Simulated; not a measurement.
# The hydrogen interstitial H_i (8-fold void) in SiO2 (P3_221) at charge 0

How does the lattice of SiO2 (P3_221) respond to H_i (8-fold void) at charge 0, and which states lie at the filling edge? The model is a cell of 72 host atoms with 1 H put in.

Calculated with an electronic-structure code; plane-wave PAW DFT, PBEsol, HSE06 and PBE0; relaxation and single points of a defect supercell.

## Step 1: Set-up

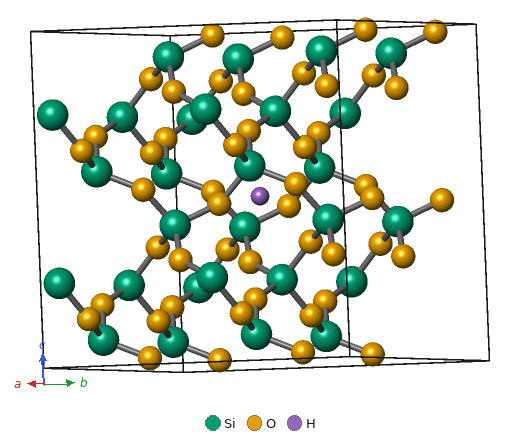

The cell as given, slightly off an axis (silicon teal, oxygen orange, hydrogen purple). Some periodic images of atoms are drawn too.

The cell holds 73 atoms: 24 Si, 48 O and 1 H. Cell: a = 9.896 Å, b = 9.896 Å, c = 10.882 Å, α = 90.0°, β = 90.0°, γ = 120.0°. It derives from SiO2 (space group P3_221). Nearest the centre at fractional (1.000, 0.174, 0.417): H73 at 0.00 Å, O53 at 2.28 Å, O4 at 2.28 Å, O59 at 2.28 Å, O7 at 2.28 Å, O15 at 2.39 Å, O45 at 2.39 Å, Si11 at 2.48 Å.

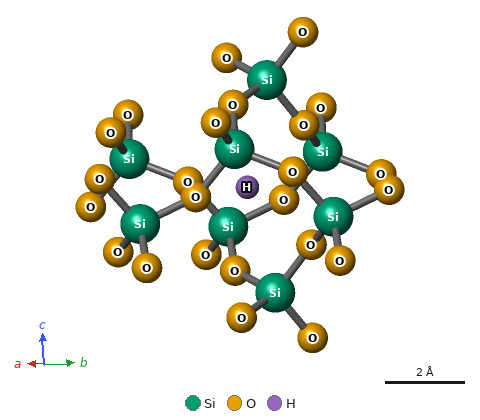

The atoms within 5 Å of the centre.

Coordinates:

```xyz
73
Lattice="9.8965 0.0000 0.0000 -4.9482 8.5706 0.0000 0.0000 0.0000 10.8825" Properties=species:S:1:pos:R:3 pbc="T T T"
Si   -1.1635    2.0152    1.8137
Si    1.3106    2.2701    0.0000
Si    2.3270    0.0000    3.6275
O    -1.0939    3.1405    2.9817
O     0.7926    3.6624    4.7954
O     0.3013    1.7677    1.1679
O     1.3802    1.1448    4.2733
O     2.7754    2.5176    0.6458
O     3.2668    0.6229    2.4595
Si   -1.1635    2.0152    7.2550
Si    1.3106    2.2701    5.4412
Si    2.3270    0.0000    9.0687
O    -1.0939    3.1405    8.4229
O     0.7926    3.6624   10.2367
O     0.3013    1.7677    6.6092
O     1.3802    1.1448    9.7145
O     2.7754    2.5176    6.0870
O     3.2668    0.6229    7.9008
Si   -3.6376    6.3005    1.8137
Si   -1.1635    6.5554    0.0000
Si   -0.1471    4.2853    3.6275
O    -3.5680    7.4258    2.9817
O    -1.6815    7.9477    4.7954
O    -2.1728    6.0530    1.1679
O    -1.0939    5.4301    4.2733
O     0.3013    6.8029    0.6458
O     0.7926    4.9082    2.4595
Si   -3.6376    6.3005    7.2550
Si   -1.1635    6.5554    5.4412
Si   -0.1471    4.2853    9.0687
O    -3.5680    7.4258    8.4229
O    -1.6815    7.9477   10.2367
O    -2.1728    6.0530    6.6092
O    -1.0939    5.4301    9.7145
O     0.3013    6.8029    6.0870
O     0.7926    4.9082    7.9008
Si    3.7848    2.0152    1.8137
Si    6.2589    2.2701    0.0000
Si    7.2752    0.0000    3.6275
O     3.8543    3.1405    2.9817
O     5.7409    3.6624    4.7954
O     5.2495    1.7677    1.1679
O     6.3284    1.1448    4.2733
O     7.7236    2.5176    0.6458
O     8.2150    0.6229    2.4595
Si    3.7848    2.0152    7.2550
Si    6.2589    2.2701    5.4412
Si    7.2752    0.0000    9.0687
O     3.8543    3.1405    8.4229
O     5.7409    3.6624   10.2367
O     5.2495    1.7677    6.6092
O     6.3284    1.1448    9.7145
O     7.7236    2.5176    6.0870
O     8.2150    0.6229    7.9008
Si    1.3106    6.3005    1.8137
Si    3.7848    6.5554    0.0000
Si    4.8011    4.2853    3.6275
O     1.3802    7.4258    2.9817
O     3.2668    7.9477    4.7954
O     2.7754    6.0530    1.1679
O     3.8543    5.4301    4.2733
O     5.2495    6.8029    0.6458
O     5.7409    4.9082    2.4595
Si    1.3106    6.3005    7.2550
Si    3.7848    6.5554    5.4412
Si    4.8011    4.2853    9.0687
O     1.3802    7.4258    8.4229
O     3.2668    7.9477   10.2367
O     2.7754    6.0530    6.6092
O     3.8543    5.4301    9.7145
O     5.2495    6.8029    6.0870
O     5.7409    4.9082    7.9008
H     9.0367    1.4892    4.5344
```

Known beforehand: the electronic dielectric constant, (2.49, 2.49, 2.52), and the static one, (4.63, 4.63, 4.85), from a response run on this crystal (DFPT, PBEsol) at that run's own cell.

The cell's shortest repeat is 9.9 Å.

The total moment is held at 1 μB.

## Step 2: Relaxation, PBEsol

Each atom starts 0.05 Å or so off its site in a random direction: a symmetric start keeps its symmetry, and would miss off-centre moves and Jahn–Teller distortions. Forces are taken at one point at (¼, ¼, ¼). The electron count is odd, so at least one spin is unpaired; this run locks the moment at 1 μB.

File q0_M1.relax/input.yaml:

```yaml
crystal:
  lattice:
    - [4.94823701, 0.0, 0.0]
    - [-2.4741185, 4.28529895, 0.0]
    - [0.0, 0.0, 5.44124108]
  atoms:
    - { symbol: Si, position: [0.0, 0.470263, 0.333333] }
    - { symbol: Si, position: [0.529737, 0.529737, 0.0] }
    - { symbol: Si, position: [0.470263, 0.0, 0.666667] }
    - { symbol: O, position: [0.145358, 0.732865, 0.547981] }
    - { symbol: O, position: [0.587508, 0.854642, 0.881314] }
    - { symbol: O, position: [0.267135, 0.412492, 0.214648] }
    - { symbol: O, position: [0.412492, 0.267135, 0.785352] }
    - { symbol: O, position: [0.854642, 0.587508, 0.118686] }
    - { symbol: O, position: [0.732865, 0.145358, 0.452019] }
  supercell: [2, 2, 2]
  defects:
    - { interstitial: { symbol: H, position: [1.0, 0.173757, 0.416667] } }
basis:
  ecutwfc: 420
  xc_grid: 2
hamiltonian:
  xc: pbesol
  pseudopotentials: { kind: paw, paw: { folder: soft_1 }, xc_functional: pbe }
kpoints:
  mp_grid: { grid: [1, 1, 1], shift: [0.25, 0.25, 0.25] }
magnetization:
  spin_polarized: true
  initial_magnetization: 1
  spin_locking: { lock_magnetization: hard }
scf:
  occupations: { method: fixed }
  max_iter: 60
output:
  forces: true
  charged_corrections:
    epsilon: [2.49, 2.49, 2.52]
    static_epsilon: [4.63, 4.63, 4.85]
    defect_position: [1.0, 0.17373, 0.416667]
relax:
  f_tol: 0.02
  max_steps: 60
  random_displacement: { amplitude: 0.05, seed: 1087 }
checkpoint:
  write: "../q0_M1.relax.run"
  compress: false
  write_wavefunctions: true
  write_every: 100000
```

Run with:

```bash
$ dft run input.yaml --threads 8 --pin off --max-ram 18841MiB --backend cpu --events-out ev --progress --plain --runs-dir out
```

Numbers of over 12 decimals in the logs are rounded to 6 here.

The log of the run:

```text
[... repeated set-up lines and file paths are left out, and long positions are rounded to six places ...]
Engine: dft, aarch64-unknown-linux-gnu
Pseudopotentials: kind: paw
Pseudopotential: Si, paw, valence charge 4, recommended cutoff 420 eV (normal), soft_1/Si.paw
Pseudopotential: O, paw, valence charge 6, recommended cutoff 420 eV (normal), soft_1/O.paw
Pseudopotential: H, paw, valence charge 1, recommended cutoff 420 eV (normal), soft_1/H.paw
Functional definition: PBEsol
  exchange = pbesol_x
  correlation = pbesol_c
Crystal: 73 atoms, lattice volume = 923.038 Å³
Basis set: ecut = 420 eV, 18049 PW (Γ), exchange–correlation on 144×144×150 points (8 copies of the dense FFT grid, shifted against one another)
Bands: 266, of which v1, the nominal top of the filled ones, is band 193 counted from 1 (192 counted from 0)
Symmetry: 1 space group operations
k-points: 1
Non-local potential: Si, projectors of the file, l = 0: 2, l = 1: 2, l = 2: 1
Non-local potential: O, projectors of the file, l = 0: 2, l = 1: 2, l = 2: 1
Non-local potential: H, projectors of the file, l = 0: 2, l = 1: 1
PAW form: soft (Blöchl's): semilocal exchange-correlation on the pseudo side does not see the compensation charge
PAW frozen core: Si, regenerated for the run's functional, and the local potential with it (the file was generated under x = pbe(κ = 0.804, μ = 0.219515), c = pbe(β = 0.066725))
PAW frozen core: O, regenerated for the run's functional, and the local potential with it (the file was generated under x = pbe(κ = 0.804, μ = 0.219515), c = pbe(β = 0.066725))
PAW one-centre angular grid: Si, 110 points (default); XC on 64 Gauss nodes
PAW one-centre angular grid: O, 110 points (default); XC on 64 Gauss nodes
PAW one-centre angular grid: H, 110 points (default); XC on 64 Gauss nodes
Starting moments: Σ|m| = 1 μB on 73 of 73 sites
Initial wavefunctions: pseudopotential atomic-orbital guess
Functional: x = pbesol(κ = 0.804, μ = 0.123457), c = pbesol(β = 0.046)
SCF iter   1: F=—  HF=-41963.466294 eV  |F-HF|=—  |Δ(HF+E_count)|=         —  Δρ=6.21e-2 (↑6.13e-2 ↓6.21e-2)  dr2=1.26e2  dr2_m=4.08e-1  M=1.000 μB ∫|m|=1.044 μB  β_m=0.30  ethr=3.10e-3  ⟨swp⟩=5.0  Hψ=1740  notcnv=0  defer=138
preconditioner: auto → Resta (q_TF=auto, 2.358 Å⁻¹)  ε∞=2.8  [insulator: Δε(μ)=3.777 eV  Ē_g=17.871 eV  n_scr=212 (ndim 8)  ℏωp=24.0 eV  f_vac=0.006  ε∞_Penn≈2.8]
spin=Collinear: Resta preconditioning applied to the charge; magnetization (m = ρ↑ − ρ↓) channel mixes plain (no charge-response kernel on spin).
SCF iter   2: F=—  HF=-41934.946326 eV  |F-HF|=—  |Δ(HF+E_count)|=    2.85e1  Δρ=2.89e-2 (↑2.87e-2 ↓2.89e-2)  dr2=2.76e1  dr2_m=2.20e-1  M=1.000 μB ∫|m|=1.039 μB  β_m=0.42  ethr=3.10e-3  ⟨swp⟩=3.0  Hψ=951  notcnv=0  defer=142
SCF iter   3: F=—  HF=-41929.021959 eV  |F-HF|=—  |Δ(HF+E_count)|=    5.92e0  Δρ=1.26e-2 (↑1.26e-2 ↓1.24e-2)  dr2=2.71e0  dr2_m=4.90e-2  M=1.000 μB ∫|m|=1.068 μB  β_m=0.67  ethr=3.10e-3  ⟨swp⟩=2.0  Hψ=820  notcnv=0  defer=143
SCF iter   4: F=—  HF=-41929.006220 eV  |F-HF|=—  |Δ(HF+E_count)|=   1.57e-2  Δρ=1.14e-3 (↑1.14e-3 ↓1.11e-3)  dr2=4.97e-2  dr2_m=2.11e-4  M=1.000 μB ∫|m|=1.047 μB  β_m=0.78  ethr=7.05e-4  ⟨swp⟩=4.0  Hψ=865  notcnv=0  defer=142
SCF iter   5: F=—  HF=-41929.048664 eV  |F-HF|=—  |Δ(HF+E_count)|=   4.24e-2  Δρ=6.54e-4 (↑6.48e-4 ↓6.54e-4)  dr2=1.23e-2  dr2_m=1.85e-5  M=1.000 μB ∫|m|=1.042 μB  β_m=0.78  ethr=1.29e-5  ⟨swp⟩=3.0  Hψ=833  notcnv=0  defer=143
SCF iter   6: F=—  HF=-41929.055361 eV  |F-HF|=—  |Δ(HF+E_count)|=   6.70e-3  Δρ=3.30e-4 (↑3.29e-4 ↓3.30e-4)  dr2=2.95e-3  dr2_m=3.86e-6  M=1.000 μB ∫|m|=1.041 μB  β_m=0.74  ethr=3.19e-6  ⟨swp⟩=3.0  Hψ=790  notcnv=0  defer=143
SCF iter   7: F=—  HF=-41929.055684 eV  |F-HF|=—  |Δ(HF+E_count)|=   3.23e-4  Δρ=1.10e-4 (↑1.10e-4 ↓1.09e-4)  dr2=3.47e-4  dr2_m=5.99e-7  M=1.000 μB ∫|m|=1.041 μB  β_m=0.83  ethr=7.67e-7  ⟨swp⟩=2.0  Hψ=788  notcnv=0  defer=143
SCF iter   8: F=—  HF=-41929.056036 eV  |F-HF|=—  |Δ(HF+E_count)|=   3.52e-4  Δρ=4.11e-5 (↑4.11e-5 ↓4.07e-5)  dr2=4.54e-5  dr2_m=7.23e-8  M=1.000 μB ∫|m|=1.041 μB  β_m=0.70  ethr=9.03e-8  ⟨swp⟩=2.0  Hψ=787  notcnv=0  defer=143
SCF iter   9: F=-41929.056061 eV  HF=-41929.056058 eV  |F-HF|=2.97e-6  |Δ(HF+E_count)|=   2.19e-5  Δρ=5.23e-6 (↑5.23e-6 ↓4.84e-6)  dr2=9.36e-7  dr2_m=1.47e-8  M=1.000 μB ∫|m|=1.041 μB  ethr=2.60e-9  ⟨swp⟩=4.0  Hψ=1599  notcnv=0
SCF 1 converged in 9 iterations: F = -41929.056061 eV  dr2 = 9.36e-7
  greatest PAW one-centre occupation: 0.864 electrons in one spin orbital (limit 2), on the O atom at site 70 (counted from 0), in its partial waves of l = 0
relax step   1: F+E_penalty+E_count = -41929.05606122 eV  Δ(F+E_penalty+E_count) = +0.000e0 eV  max|allowed force component| = 4.126e0 eV/Å  Δτ_max = 0.0000 Å  (9 SCF iters, dr2 threshold 1.00e-5 eV, accepted)
[... the SCF cycles and remarks between the steps are left out from here to the last step ...]
relax step   2: F+E_penalty+E_count = -41930.84276931 eV  Δ(F+E_penalty+E_count) = -1.787e0 eV  max|allowed force component| = 2.416e0 eV/Å  Δτ_max = 0.0577 Å  (6 SCF iters, dr2 threshold 1.00e-4 eV, accepted)
relax step   3: F+E_penalty+E_count = -41931.91403216 eV  Δ(F+E_penalty+E_count) = -1.071e0 eV  max|allowed force component| = 7.606e-1 eV/Å  Δτ_max = 0.2000 Å  (6 SCF iters, dr2 threshold 1.00e-4 eV, accepted)
relax step   4: F+E_penalty+E_count = -41932.03764573 eV  Δ(F+E_penalty+E_count) = -1.236e-1 eV  max|allowed force component| = 2.084e-1 eV/Å  Δτ_max = 0.1946 Å  (6 SCF iters, dr2 threshold 5.73e-5 eV, accepted)
relax step   5: F+E_penalty+E_count = -41932.06208623 eV  Δ(F+E_penalty+E_count) = -2.444e-2 eV  max|allowed force component| = 1.686e-1 eV/Å  Δτ_max = 0.0698 Å  (8 SCF iters, dr2 threshold 3.26e-6 eV, accepted)
relax step   6: F+E_penalty+E_count = -41932.06683420 eV  Δ(F+E_penalty+E_count) = -4.748e-3 eV  max|allowed force component| = 3.543e-2 eV/Å  Δτ_max = 0.0576 Å  (7 SCF iters, dr2 threshold 2.13e-6 eV, accepted)
relax step   7: F+E_penalty+E_count = -41932.06860436 eV  Δ(F+E_penalty+E_count) = -1.770e-3 eV  max|allowed force component| = 1.787e-2 eV/Å  Δτ_max = 0.0566 Å  (8 SCF iters, accepted)
SCF iter   1: F=—  HF=-41932.064657 eV  |F-HF|=—  |Δ(HF+E_count)|=         —  Δρ=3.74e-4 (↑3.74e-4 ↓2.97e-4)  dr2=4.42e-4  dr2_m=8.12e-4  M=1.000 μB ∫|m|=1.043 μB  β_m=0.30  ethr=2.82e-6  ⟨swp⟩=5.0  Hψ=1056  notcnv=0  defer=143
SCF iter   2: F=—  HF=-41932.066060 eV  |F-HF|=—  |Δ(HF+E_count)|=   1.40e-3  Δρ=2.77e-4 (↑2.77e-4 ↓2.11e-4)  dr2=2.37e-4  dr2_m=4.30e-4  M=1.000 μB ∫|m|=1.043 μB  β_m=0.65  ethr=1.15e-7  ⟨swp⟩=2.5  Hψ=783  notcnv=0  defer=138
SCF iter   3: F=—  HF=-41932.069783 eV  |F-HF|=—  |Δ(HF+E_count)|=   3.72e-3  Δρ=3.27e-5 (↑3.27e-5 ↓3.26e-5)  dr2=2.24e-5  dr2_m=1.39e-6  M=1.000 μB ∫|m|=1.043 μB  β_m=0.61  ethr=6.17e-8  ⟨swp⟩=3.5  Hψ=1123  notcnv=0  defer=139
SCF iter   4: F=—  HF=-41932.068782 eV  |F-HF|=—  |Δ(HF+E_count)|=   1.00e-3  Δρ=1.36e-5 (↑1.19e-5 ↓1.36e-5)  dr2=2.85e-6  dr2_m=5.40e-7  M=1.000 μB ∫|m|=1.043 μB  β_m=0.76  ethr=5.82e-9  ⟨swp⟩=2.0  Hψ=712  notcnv=0  defer=137
SCF iter   5: F=—  HF=-41932.068784 eV  |F-HF|=—  |Δ(HF+E_count)|=   2.42e-6  Δρ=3.73e-6 (↑3.50e-6 ↓3.73e-6)  dr2=3.21e-7  dr2_m=4.74e-8  M=1.000 μB ∫|m|=1.043 μB  β_m=0.77  ethr=7.40e-10  ⟨swp⟩=2.5  Hψ=711  notcnv=0  defer=137
iter 6 did not close the SCF: its close was put off for a magnetic moment that had not settled (scf_convergence_deferred on its scf_iter line)
SCF iter   6: F=-41932.068784 eV  HF=-41932.068784 eV  |F-HF|=9.46e-11  |Δ(HF+E_count)|=   1.69e-7  Δρ=2.05e-6 (↑2.05e-6 ↓1.61e-6)  dr2=7.42e-8  dr2_m=5.55e-9  M=1.000 μB ∫|m|=1.043 μB  β_m=0.89  ethr=2.60e-11  ⟨swp⟩=5.0  Hψ=1689  notcnv=0
SCF iter   7: F=-41932.068784 eV  HF=-41932.068784 eV  |F-HF|=1.92e-8  |Δ(HF+E_count)|=   3.91e-8  Δρ=1.13e-6 (↑1.03e-6 ↓1.13e-6)  dr2=3.02e-8  dr2_m=5.20e-10  M=1.000 μB ∫|m|=1.043 μB  ethr=1.93e-11  ⟨swp⟩=2.0  Hψ=1612  notcnv=0
SCF 8 converged in 7 iterations: F = -41932.068784 eV  dr2 = 3.02e-8
relax step   8: F+E_penalty+E_count = -41932.06878414 eV  Δ(F+E_penalty+E_count) = -1.798e-4 eV  max|allowed force component| = 9.848e-3 eV/Å  Δτ_max = 0.0211 Å  (7 SCF iters, accepted)
NSCF: frozen V_eff on 1 k-points
the band table was solved once a step of the walk had ended and its energy, with any forces and stress, was formed, with the checks that follow a solve (2892 applications of the Hamiltonian). They found nothing against the state; [...]
SCF converged after 7 iterations
Stability checked in part: among states of this total moment the steps that led to this state did not find it unstable. No probe was made; neither looks for a lower state of another moment (fixed_total_moment; see scf.lower_state_search)
Magnetization: 1.0000 μB (193.0000 up, 192.0000 down)
Absolute magnetization: 1.0426 μB (∫|ρ↑−ρ↓|, with the PAW one-centre terms)
Spin contamination: 0.0015 ħ² per cell (⟨S²⟩ above its minimum at these occupations)
Per-site moments (μB) at R_I (Å): [(-7.639978133808264e-5, 0.668229), (-8.955132712523867e-6, 0.668005), (0.000645636, 0.667173), [... 70 left out ...]
Free energy (F): -41932.068784 eV
Harris-Foulkes:  -41932.068784 eV  (|F-HF|=1.92e-8)
Internal energy: -41932.068784 eV  (E = F + TS)
E sigma→0 (E₀):  -41932.068784 eV
Fermi energy:    3.929039 (↑ 3.929039, ↓ 2.222815) eV
--- Per-component energies (eV) ---
  E_band       = -1723.867212
  E_kinetic    = 9305.759843
  E_local      = -23449.193656  (includes V_loc(G=0)·N_el)
  E_nonlocal   = 3060.847245
  E_hartree    = 8544.945055
  E_xc         = -4767.965297
  E_vxc        = -5544.098539  (∫ρ·V_xc dr)
  E_paw        = -19535.881685  (= ΣΔE_a)
  E_vpaw       = -2187.114175  (= ΣTr[D̂ρ^β])
  E_aug_tail   = 0.039343  (compensation charges beyond the density's cutoff)
  E_ewald      = -15093.070909
  E_core_change = 2.451277  (= ΣΔE_core)
  E_smearing   = -0.000000  (= −TS)
  E_closure    = 0.000000  (closes the sum)
  Σ components = -41932.068784   (vs F -41932.068784, Δ=0.00e0)
--- Forces (eV/Å), atoms counted from 1 ---
  atom   1  Si     0.00315281     0.00520257    -0.00489197
  atom   2  Si     0.00317884    -0.00137055    -0.00046756
  [... 1 atom left out ...]
  atom   4  O     -0.00221847    -0.00409677    -0.00027918
  atom   5  O      0.00229591    -0.00570266     0.00434548
  [... 1 atom left out ...]
  atom   7  O     -0.00129609    -0.00190391    -0.00408718
  [... 3 atoms left out ...]
  atom  11  Si     0.00470246     0.00600411    -0.00345520
  [... 3 atoms left out ...]
  atom  15  O     -0.00037543    -0.00213385     0.00001657
  [... 23 atoms left out ...]
  atom  39  Si    -0.00518212     0.00128795     0.00984750
  [... 5 atoms left out ...]
  atom  45  O     -0.00045991    -0.00319503    -0.00310872
  [... 7 atoms left out ...]
  atom  53  O      0.00628260     0.00262692     0.00145465
  [... 5 atoms left out ...]
  atom  59  O     -0.00094474     0.00096290     0.00057243
  [... 13 atoms left out ...]
  atom  73  H      0.00092990    -0.00133496     0.00132758
  max |Σ_I F_I| component: 8.79e-5 eV/Å
--- Band table (eV) ---
  k-point 0 ↑: bands = ["-16.8252", "-16.6729", "-16.6642", "-16.6181", [... 258 left out ...] "14.0169", "14.0847", "14.1128", "14.1509"]
  k-point 0 ↓: bands = ["-16.8196", "-16.6656", "-16.6617", "-16.6121", [... 258 left out ...] "14.0417", "14.1104", "14.1340", "14.1571"]
--- Relaxed structure (8 steps of the walk, 8 accepted, 0 SCFs on fresh bases) ---
  F+E_penalty+E_count = -41932.06878414 eV   max|allowed force component| = 9.848e-3 eV/Å
  atoms:
    - { symbol: Si, position: [-0.000309, 0.235142, 0.164603] }
    - { symbol: Si, position: [0.265731, 0.264358, 0.001606] }
    [... 1 atom left out ...]
    - { symbol: O, position: [0.072641, 0.371622, 0.268097] }
    - { symbol: O, position: [0.291294, 0.426143, 0.438181] }
    [... 1 atom left out ...]
    - { symbol: O, position: [0.212186, 0.133274, 0.394841] }
    [... 3 atoms left out ...]
    - { symbol: Si, position: [0.264491, 0.265970, 0.500491] }
    [... 3 atoms left out ...]
    - { symbol: O, position: [0.135786, 0.209070, 0.610293] }
    [... 23 atoms left out ...]
    - { symbol: Si, position: [0.735886, 0.001560, 0.333994] }
    [... 5 atoms left out ...]
    - { symbol: O, position: [0.864462, 0.073258, 0.224113] }
    [... 7 atoms left out ...]
    - { symbol: O, position: [0.927558, 0.299285, 0.566573] }
    [... 5 atoms left out ...]
    - { symbol: O, position: [0.788318, 0.921409, 0.439740] }
    [... 13 atoms left out ...]
    - { symbol: H, position: [0.000209, 0.173920, 0.417175] }
```

The job ended after 1.7 min (8 threads of Arm Neoverse V2, shared host; peak memory 2.7 GiB; 13 min of CPU time).

Relaxation path:

| step | energy less that of the first step (eV) | largest force component (eV/Å) |
| --- | --- | --- |
| 1 | 0.0000 | 4.1257 |
| 2 | -1.7867 | 2.4163 |
| 3 | -2.8580 | 0.7606 |
| 4 | -2.9816 | 0.2084 |
| 5 | -3.0060 | 0.1686 |
| 6 | -3.0108 | 0.0354 |
| 7 | -3.0125 | 0.0179 |
| 8 | -3.0127 | 0.0098 |

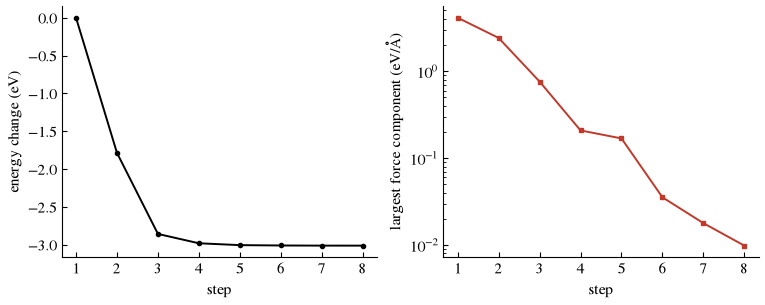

Energy and largest force along the relaxation.

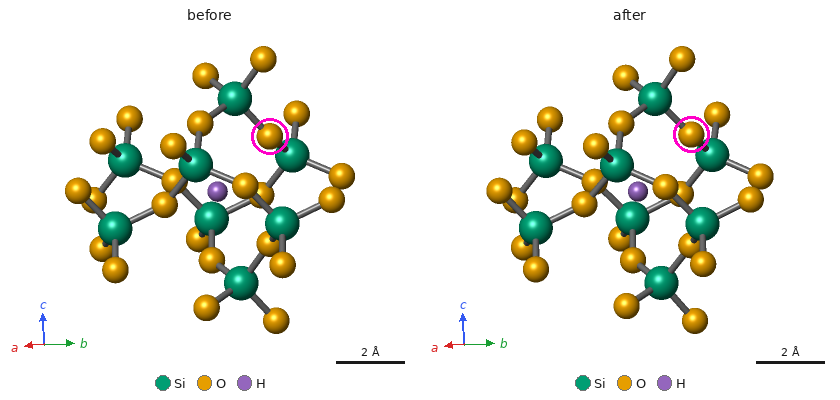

Before and after: the atoms that start within 5 Å of the centre. O53, which moves most, is ringed if it is among them.

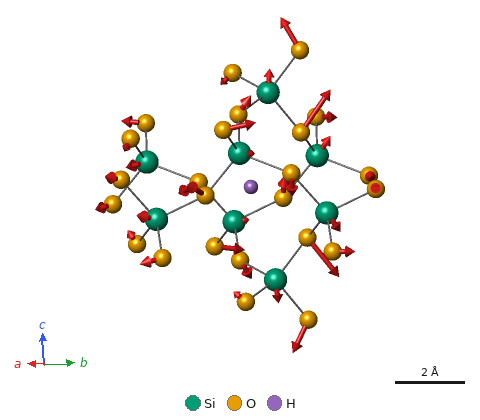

Displacements in the relaxation from the typed sites near the centre, exaggerated, the mean shift taken out; the longest in the cell stands for 0.09 Å.

The atoms that moved most (Å, from the sites as typed, ahead of the random displacement, the mean shift of all atoms taken out):

| atom | dx | dy | dz | length |
| --- | --- | --- | --- | --- |
| O53 | -0.027 | 0.047 | 0.073 | 0.091 |
| O4 | -0.028 | 0.044 | -0.070 | 0.088 |
| O13 | 0.012 | -0.027 | 0.056 | 0.063 |
| O7 | 0.059 | -0.003 | 0.017 | 0.061 |
| O44 | 0.016 | -0.023 | -0.053 | 0.060 |
| O59 | -0.026 | -0.051 | -0.016 | 0.059 |
| O17 | -0.020 | 0.048 | 0.010 | 0.053 |
| O58 | -0.029 | 0.038 | -0.007 | 0.048 |

The largest force component ends at 0.0098 eV/Å, within the tolerance of 0.02 eV/Å. The energy fell by 3.01 eV, counted from the randomly displaced start.

Neighbours of H73 at the end:

| atom | distance (Å) |
| --- | --- |
| O59 | 2.337 |
| O7 | 2.338 |
| O4 | 2.360 |
| O53 | 2.365 |
| O15 | 2.423 |
| O45 | 2.423 |
| Si39 | 2.472 |
| Si11 | 2.472 |

[end of part 1 of 3]

[Logs are printed without paths, hosts, clocks, repeated set-up lines and the standing remarks that a program may print on its own settings, such as how far it seeks lower states.]

[Hosts, paths, dates, database ids (printed as entryN), source tags and the programs' standing remarks are cut or masked in the printed files.]

[A defect's name tells the site on which it was built; relaxed atoms can leave that site.]

[For some hosts the program warned that the k-mesh of the response run may be too coarse for force constants and the static dielectric constant; such warnings are not shown here.]
